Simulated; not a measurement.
# B (R-3m): V_B (site 1), q = 0, part 2 of 2

Aim: the structure, spin and electronic states of V_B (site 1) in B (R-3m) with charge 0. The model is a cell of 96 host atoms with 1 B taken out.

Plane-wave PAW DFT, PBEsol; relaxation and single points of a defect supercell.

So far: The starting structure; Relaxing the atoms, PBEsol.

## (3) Levels and charges at this geometry

Level of this step: plane-wave PAW DFT, PBEsol; single point of a neutral defect supercell on the structure relaxed with PBEsol; PAW set soft_1.

The relaxed structure is kept and the sampling changed to a 2×2×2 shifted mesh. This run also reports how far each state near the gap is spread, and the spin density at the nuclei.

The sampling is now a 2×2×2 shifted mesh.

Input file q0_M1.point/input.yaml:

```yaml
crystal:
  checkpoint: "../q0_M1.relax.run"
  host: checkpoint
basis:
  ecutwfc: 420
  xc_grid: 2
hamiltonian:
  xc: pbesol
  pseudopotentials: { kind: paw, paw: { folder: soft_1 }, xc_functional: pbe }
kpoints:
  mp_grid: { grid: [2, 2, 2], shift: [0.5, 0.5, 0.5] }
magnetization:
  spin_polarized: true
  initial_magnetization: 1
  spin_locking: { lock_magnetization: hard }
scf:
  occupations: { method: fermi_dirac, width: 0.01 }
  max_iter: 80
output:
  forces: true
  eigenvalues: true
  charged_corrections:
    epsilon: [10.4, 10.4, 7.74]
    static_epsilon: [10.58, 10.58, 7.78]
    defect_position: [0.505309, 0.505309, 0.326912]
  eigenstates: { localisation: true }
  populations: true
  efg: {}
checkpoint:
  read: "../q0_M1.relax.run"
  write: "../q0_M1.point.run"
  compress: false
  write_wavefunctions: false
  write_every: 100000
```

On the command line:

```
dft run input.yaml --threads 4 --pin off --max-ram 7536MiB --backend cpu --events-out ev --progress --plain --runs-dir out
```

Numbers of over 12 decimals in the logs are rounded to 6 here.

The program printed:

```text
[...]
crystal.checkpoint: the structure is that of <dir>, a `relax` run, at its step 8: its result, under pbesol at a charge of 0 e; 95 atoms read, 0 with a starting moment; crystal.structure_sha256 for this input is
[...]
Crystal: 95 atoms, lattice volume = 686.379 Å³
Basis set: ecut = 420 eV, 13449 PW (Γ), exchange–correlation on 144×144×144 points (8 copies of the dense FFT grid, shifted against one another)
Bands: 238, of which v1, the nominal top of the filled ones, is band 143 counted from 1 (142 counted from 0)
Symmetry: 1 space group operations
[...]
k-points: 4 of 8 (time reversal used)
[...]
Stability of the state it starts from, as read at its close in the collinear treatment: not read negative (Ritz values of 1 − χ₀K, real part plus size of imaginary part, from 1.2 to 2.4, by its mixing steps under no symmetry); [...]
Starting moments: Σ|m| = 1 μB on 95 of 95 sites; this step starts from the density that it was given
[...]
iter 1 solved again at ethr=1.00e-4 eV; its pass at ethr=3.10e-3 eV (dr2=2.86e-1 eV) is discarded
[...]
SCF iter   9: F=-14498.974217 eV  HF=-14498.974217 eV  |F-HF|=7.33e-10  |Δ(HF+E_count)|=   4.27e-9  Δρ=1.73e-7 (↑1.73e-7 ↓1.66e-7)  dr2=1.92e-9  dr2_m=4.55e-11  M=1.000 μB ∫|m|=1.038 μB  ethr=4.44e-12  ⟨swp⟩=3.0  Hψ=3142  notcnv=0
SCF 1 converged in 9 iterations: F = -14498.974217 eV  dr2 = 1.92e-9
[...]
SCF converged after 9 iterations
[...]
Magnetization: 1.0000 μB (143.0000 up, 142.0000 down)
Absolute magnetization: 1.0382 μB (∫|ρ↑−ρ↓|, with the PAW one-centre terms)
[...]
Per-site moments (μB) at R_I (Å): [(0.000605012, 0.687736), (0.00278539, 0.686932), (0.000612344, 0.687744), [... 92 left out ...]
Free energy (F): -14498.974217 eV
[...]
Internal energy: -14498.974109 eV  (E = F + TS)
E sigma→0 (E₀):  -14498.974163 eV
Entropy (-TS):   -0.000108 eV (-0.001 meV/atom)
Fermi energy:    9.208197 (↑ 9.616717, ↓ 8.920313) eV
[...]
--- Forces (eV/Å), atoms counted from 1 ---
  atom   1  B     -0.14950733     0.08311866    -0.03269413
  atom   2  B      0.00117621    -0.11760593     0.14038168
  [... 3 atoms left out ...]
  atom   6  B     -0.00314911     0.23228898     0.07788937
  [... 17 atoms left out ...]
  atom  24  B     -0.00042911    -0.11427416     0.20905866
  [... 10 atoms left out ...]
  atom  35  B     -0.42267077    -0.49587214     0.12078464
  [... 3 atoms left out ...]
  atom  39  B     -0.33598501     0.29517865     0.01201480
  [... 1 atom left out ...]
  atom  41  B      0.05715643    -0.08567792     0.20466341
  [... 3 atoms left out ...]
  atom  45  B     -0.10574157     0.18687550     0.31370457
  [... 12 atoms left out ...]
  atom  58  B      0.42855049    -0.49868552     0.12499455
  [... 2 atoms left out ...]
  atom  61  B      0.33360081     0.29756774     0.01782703
  [... 2 atoms left out ...]
  atom  64  B     -0.05764186    -0.08807467     0.20207310
  [... 14 atoms left out ...]
  atom  79  B     -0.00242479     0.23476739    -0.32368498
  [... 16 atoms left out ...]
  max |Σ_I F_I| component: 9.58e-6 eV/Å
--- PAW observables at the nuclei: V_zz in 10²¹ V/m², potentials from the cell's mean, atoms counted from 1 ---
  [... 10 lines on atoms farther from the defect left out ...]
  atom   6  B  V_zz =    +2.341705   η = 0.1965   by run symmetry: allowed
            electrostatic potential = -323.657993 V   contact ρ = 481.863724 e/Å³   contact ρ_s (e/Å³): all electrons +0.110840, valence +0.122230
  [... 34 lines on atoms farther from the defect left out ...]
  atom  24  B  V_zz =    +1.261355   η = 0.5694   by run symmetry: allowed
[...]
atom  35  B  V_zz =    +0.833900   η = 0.9846   by run symmetry: allowed
[...]
atom  39  B  V_zz =    +1.525046   η = 0.8678   by run symmetry: allowed
[...]
atom  41  B  V_zz =    -1.537664   η = 0.3048   by run symmetry: allowed
[...]
atom  45  B  V_zz =    +0.922457   η = 0.3098   by run symmetry: allowed
[...]
atom  58  B  V_zz =    +0.833093   η = 0.9545   by run symmetry: allowed
[...]
atom  61  B  V_zz =    +1.530328   η = 0.8598   by run symmetry: allowed
[...]
atom  64  B  V_zz =    -1.538249   η = 0.3035   by run symmetry: allowed
[...]
atom  79  B  V_zz =    +0.890725   η = 0.6543   by run symmetry: allowed
[...]
--- Band table (eV; the first three rows and the last of 8) ---
[...]
[... further k-points left out ...]
--- Löwdin populations: 95 sites ---
  site symbol       q [e]    m [muB]
     0      B      3.0376     0.0011
     1      B      3.0335     0.0067
  [... 3 atoms left out ...]
     5      B      2.7479     0.0354
  [... 17 atoms left out ...]
    23      B      2.8932    -0.0019
  [... 10 atoms left out ...]
    34      B      3.0458     0.0722
  [... 3 atoms left out ...]
    38      B      3.1090     0.0691
  [... 1 atom left out ...]
    40      B      3.0498    -0.0002
  [... 3 atoms left out ...]
    44      B      2.9148     0.0160
  [... 12 atoms left out ...]
    57      B      3.0465     0.0707
  [... 2 atoms left out ...]
    60      B      3.1085     0.0700
  [... 2 atoms left out ...]
    63      B      3.0497    -0.0001
  [... 14 atoms left out ...]
    78      B      2.9387     0.2082
  [... 16 atoms left out ...]
  spilling = 0.006306 (of n_electrons = 285.000000)
```

The job ended after 2.2 min (4 threads of Arm Neoverse V1, shared host; peak memory 3.7 GiB).

Under PBEsol at a 2×2×2 shifted mesh the largest force component on this structure is 0.50 eV/Å, so it isn't at rest in these settings.

States next to the filling edge at the first k-point, on the run's own zero (eigenstates.tsv). The participation number counts the atoms that a state is spread over, of 95; bands count from 0.

| spin | band | energy (eV) | occupation | participation | largest share on | share |
| --- | --- | --- | --- | --- | --- | --- |
| down | 136 | 8.013 | 1.00 | 34.0 | B89 | 0.07 |
| down | 137 | 8.136 | 1.00 | 54.7 | B39 | 0.03 |
| down | 138 | 8.183 | 1.00 | 45.0 | B30 | 0.04 |
| down | 139 | 8.416 | 1.00 | 27.0 | B35 | 0.08 |
| down | 140 | 8.752 | 1.00 | 39.7 | B19 | 0.03 |
| down | 141 | 8.862 | 1.00 | 21.1 | B79 | 0.16 |
| down | 142 | 9.520 | 0.00 | 34.0 | B35 | 0.07 |
| down | 143 | 9.860 | 0.00 | 15.8 | B6 | 0.23 |
| down | 144 | 10.531 | 0.00 | 81.6 | B31 | 0.02 |
| down | 145 | 10.590 | 0.00 | 68.4 | B10 | 0.03 |
| down | 146 | 10.606 | 0.00 | 79.4 | B91 | 0.02 |
| up | 137 | 8.115 | 1.00 | 51.7 | B25 | 0.04 |
| up | 138 | 8.174 | 1.00 | 43.1 | B30 | 0.04 |
| up | 139 | 8.373 | 1.00 | 27.1 | B35 | 0.08 |
| up | 140 | 8.646 | 1.00 | 21.2 | B79 | 0.16 |
| up | 141 | 8.744 | 1.00 | 39.6 | B19 | 0.03 |
| up | 142 | 9.428 | 1.00 | 34.6 | B35 | 0.07 |
| up | 143 | 9.806 | 0.00 | 14.4 | B6 | 0.25 |
| up | 144 | 10.519 | 0.00 | 82.5 | B31 | 0.02 |
| up | 145 | 10.581 | 0.00 | 68.7 | B10 | 0.03 |
| up | 146 | 10.591 | 0.00 | 79.2 | B91 | 0.03 |
| up | 147 | 10.830 | 0.00 | 83.0 | B79 | 0.03 |

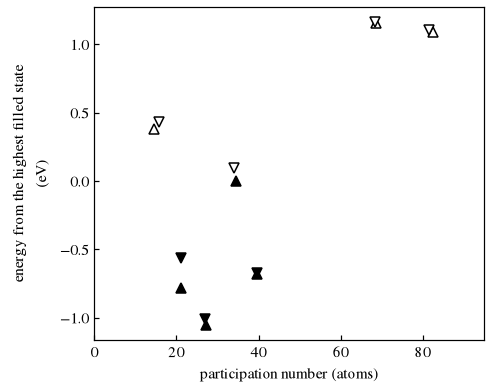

States next to the filling edge at the first k-point: energy against spread. Filled marks are occupied, open marks empty; triangles up and down are the spins.

Valence electrons by atom (Löwdin), nearest atoms first, with the excess over far atoms of the same element, which can also hold differences between inequivalent host sites (the log counts sites from 0):

| atom | distance from the centre (Å) | electrons | excess |
| --- | --- | --- | --- |
| B39 | 1.56 | 3.109 | 0.120 |
| B61 | 1.57 | 3.109 | 0.120 |
| B6 | 1.66 | 2.748 | -0.241 |
| B35 | 1.81 | 3.046 | 0.057 |
| B58 | 1.82 | 3.047 | 0.058 |
| B79 | 1.87 | 2.939 | -0.050 |
| B24 | 2.68 | 2.893 | -0.096 |
| B41 | 2.77 | 3.050 | 0.061 |

The largest moments in the atoms' spheres: B79 0.09, B35 0.03, B58 0.03, B61 0.03, B39 0.03, B6 0.01 μB.

Isotropic hyperfine couplings from the contact spin densities (Fermi contact term with core polarisation, no dipolar part), the largest:

| atom | isotope | distance from the centre (Å) | contact spin density (e/Å³) | A (MHz) |
| --- | --- | --- | --- | --- |
| B79 | 11B | 1.87 | 0.189 | 40.2 |
| B6 | 11B | 1.66 | 0.111 | 23.6 |
| B35 | 11B | 1.81 | 0.0660 | 14.0 |
| B58 | 11B | 1.82 | 0.0633 | 13.4 |
| B84 | 11B | 4.47 | 0.0475 | 10.1 |
| B86 | 11B | 4.47 | 0.0471 | 10.0 |
| B5 | 11B | 2.86 | 0.0369 | 7.9 |
| B61 | 11B | 1.57 | 0.0367 | 7.8 |
| B4 | 11B | 2.85 | 0.0361 | 7.7 |
| B39 | 11B | 1.56 | 0.0352 | 7.5 |

From the caveats of place-levels on the PBEsol run of this state at a 2×2×2 shifted mesh, each cut to its opening words:

- charge 0 (1 μB): its sublattices stand up to 0.0147 Å off the host's, which by the two runs' forces adds about -0.07 eV to its energy against the host's, and moves the band [...]
- charge 0 (1 μB): its displacements don't fall off away from the defect: farther atoms stand 0.015 Å off the host's places
- charge 0 (1 μB): its moments are held at its close (magnetization.spin_locking), by a field of 0.220 eV a Bohr magneton, and its energy and levels are of the state that this [...]

## (4) Summary of results

```yaml
charge: 0
total_moment: 1.00 μB, locked in the input
energy_gained_in_the_first_finished_relaxation_of_this_state_as_set_up: 2.85 eV, from the randomly displaced start
largest_displacement_from_the_ideal_sites: 0.23 Å
atoms_nearest_to_the_centre: B 1.56, B 1.57, B 1.66, B 1.81, B 1.82, B 1.87 Å
states_at_the_filling_edge: highest filled above lowest empty
```

What this shows: At charge 0 the cell relaxes by 2.85 eV from its start (a figure that depends in part on that start) in its first finished relaxation; after the last one (PBEsol) atoms stand up to 0.23 Å from the ideal sites. place-levels (PBEsol) holds charge 0 at 1 μB. The energy fell by 2.854 eV from the randomly displaced start; against the sites as typed, B61 ends farthest off, by 0.23 Å, once the mean shift is taken out. Under PBEsol at a 2×2×2 shifted mesh, the highest filled level lies above the lowest empty one, over k-points or spin channels, under a smearing of 0.01 eV. What this leaves open: PBEsol makes the gap too small and tends to spread out bound carriers; force components of up to 0.50 eV/Å remain in a run at the final settings.

[Logs are printed without paths, hosts, clocks, repeated set-up lines and the standing remarks that a program may print on its own settings, such as how far it seeks lower states.]

[Hosts, paths, dates, database ids (printed as entryN), source tags and the programs' standing remarks are cut or masked in the printed files.]

[A defect's name tells the site on which it was built; relaxed atoms can leave that site.]

[For some hosts the program warned that the k-mesh of the response run may be too coarse for force constants and the static dielectric constant; such warnings are not shown here.]
